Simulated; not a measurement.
# Phonons of SrAl₂

SrAl₂ (space group Fd3̄m, No. 227), a = 8.197 Å. The plot shows phonons computed with PBEsol from force constants that density-functional perturbation theory gave on 2 × 2 × 2 wavevectors, at the computed lattice constants. The density of states beside it is slightly smoothed.

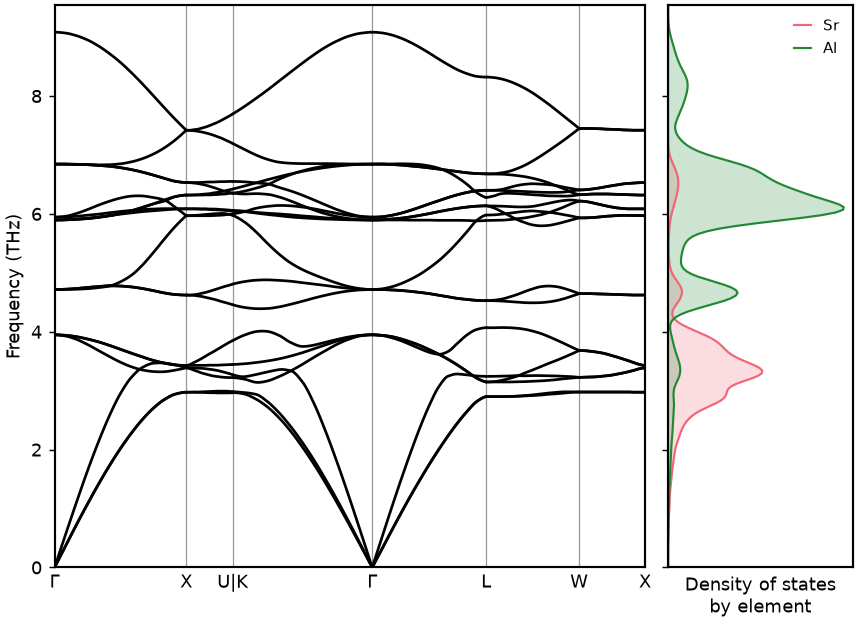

The primitive cell holds six atoms, which makes 18 branches: three acoustic ones and 15 optical ones. In the lowest 30 % of the frequency range Sr has 76 % of the density of states, in the highest quarter Al has 98 %. Half of the modes lie below 5.79 THz, and the density of states is highest near 6.12 THz. The slopes of the acoustic branches next to Γ give speeds of sound towards X of 3.6 km/s for the two transverse waves and 5.5 km/s for the longitudinal one. Along Γ–X, for example, the two lowest branches coincide: they are the transverse acoustic pair, which reaches 2.97 THz at X. With these modes the heat capacity at 300 K is 94 % of the Dulong–Petit value.

The run says nothing on whether this crystal structure is the stable one.

Run time: 78 s on 2 threads of AMD EPYC 9R45 (Zen 5), shared host (DFPT phonons, PBEsol, SrAl2, 6 atoms, k-mesh 8×8×8, cutoff 420 eV, q-mesh 2×2×2).
